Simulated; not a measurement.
Input file:

```
crystal:
  lattice:
    - [0.0, -8.2703622525, 0.0]
    - [7.2116067341, 0.0, 4.279597605]
    - [-7.2116067341, 0.0, 4.279597605]
  atoms:
    - { symbol: Ti, position: [0.75, 0.8333333333, 0.6666666667] }
    - { symbol: Ti, position: [0.25, 0.0, 0.5] }
    - { symbol: Ti, position: [0.75, 0.5, 1.0] }
    - { symbol: Ti, position: [0.25, 0.6666666667, 0.8333333333] }
    - { symbol: Ti, position: [0.75, 0.1666666667, 0.3333333333] }
    - { symbol: Ti, position: [0.25, 0.3333333333, 0.1666666667] }
    - { symbol: Ti, position: [0.0, 0.5, 0.5] }
    - { symbol: Ti, position: [0.5, 0.6666666667, 0.3333333333] }
    - { symbol: Ti, position: [0.0, 0.1666666667, 0.8333333333] }
    - { symbol: Ti, position: [0.5, 0.3333333333, 0.6666666667] }
    - { symbol: Ti, position: [0.0, 0.8333333333, 0.1666666667] }
    - { symbol: Ti, position: [0.5, 1.0, 0.0] }
    - { symbol: Si, position: [0.4131755411, 0.1666666667, 0.3333333333] }
    - { symbol: Si, position: [0.9131755411, 0.3333333333, 0.1666666667] }
    - { symbol: Si, position: [0.4131755411, 0.8333333333, 0.6666666667] }
    - { symbol: Si, position: [0.9131755411, 0.0, 0.5] }
    - { symbol: Si, position: [0.4131755411, 0.5, 0.0] }
    - { symbol: Si, position: [0.9131755411, 0.6666666667, 0.8333333333] }
    - { symbol: Si, position: [0.0868244589, 0.1666666667, 0.3333333333] }
    - { symbol: Si, position: [0.5868244589, 0.3333333333, 0.1666666667] }
    - { symbol: Si, position: [0.0868244589, 0.8333333333, 0.6666666667] }
    - { symbol: Si, position: [0.5868244589, 1.0, 0.5] }
    - { symbol: Si, position: [0.0868244589, 0.5, 0.0] }
    - { symbol: Si, position: [0.5868244589, 0.6666666667, 0.8333333333] }
    - { symbol: Si, position: [0.8368244589, 0.6666666667, 0.3333333333] }
    - { symbol: Si, position: [0.3368244589, 0.1666666667, 0.8333333333] }
    - { symbol: Si, position: [0.8368244589, 0.3333333333, 0.6666666667] }
    - { symbol: Si, position: [0.3368244589, 0.8333333333, 0.1666666667] }
    - { symbol: Si, position: [0.8368244589, 1.0, 0.0] }
    - { symbol: Si, position: [0.6631755411, 0.5, 0.5] }
    - { symbol: Si, position: [0.1631755411, 0.6666666667, 0.3333333333] }
    - { symbol: Si, position: [0.6631755411, 0.1666666667, 0.8333333333] }
    - { symbol: Si, position: [0.1631755411, 0.3333333333, 0.6666666667] }
    - { symbol: Si, position: [0.6631755411, 0.8333333333, 0.1666666667] }
    - { symbol: Si, position: [0.1631755411, 1.0, 0.0] }
basis:
  ecutwfc: 420
  xc_grid: 2
kpoints:
  mp_grid: { grid: [3, 3, 3], shift: [0.0, 0.0, 0.0] }
hamiltonian:
  xc: pbe
scf:
  occupations: { method: gaussian, width: 0.1 }
output:
  forces: true
  stress: false
  eigenvalues: true
  write_density: true
  write_potential: true
  elf: true
  volumetric_format: npy
relax:
  adjacent_minimum: "off"
  f_tol: 0.02
  max_steps: 60
```

Command:

```sh
dft run input.yaml --threads 4 --pin off --max-ram 10240MiB --backend cpu --events-out ev --progress --plain --runs-dir out
```

The fields are those of the relaxed geometry.

Computed without spin polarisation.

These are results of DFT PBE, scalar-relativistic, plane waves, PAW, not measurements.

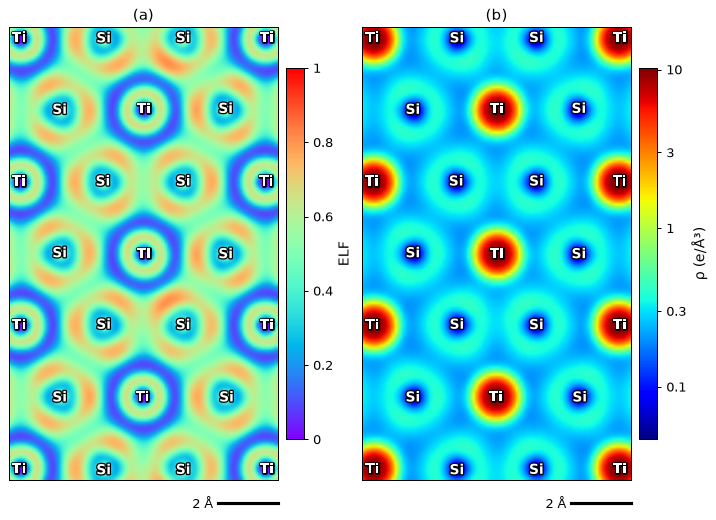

Ti12Si23 (cell with a defect). (a) electron localisation function; (b) valence electron density on the (011) plane of the calculation cell.

Question: Describe what can be read from this map.

Answer: The section cuts through Ti and Si sites. Si–Si (2.65 Å): ρ at the midpoint is about 0.3 e/Å³; the ELF peaks at about 0.65 between the atoms. Si–Si (2.68 Å): ρ at the midpoint is about 0.28 e/Å³; the ELF peaks at about 0.65 between the atoms. Between the atoms the lowest density in this plane is 0.2 e/Å³. The features right at Ti lie inside the PAW spheres, where the map follows smoothed inner orbitals and isn't to be read closely.

The PBE relaxation behind this (35 atoms in its input) took 3.3 min (wall time) on 4 threads of Arm Neoverse V1, with a peak memory of 2 GiB. The host was shared, so the time is rough. The program was a development build.
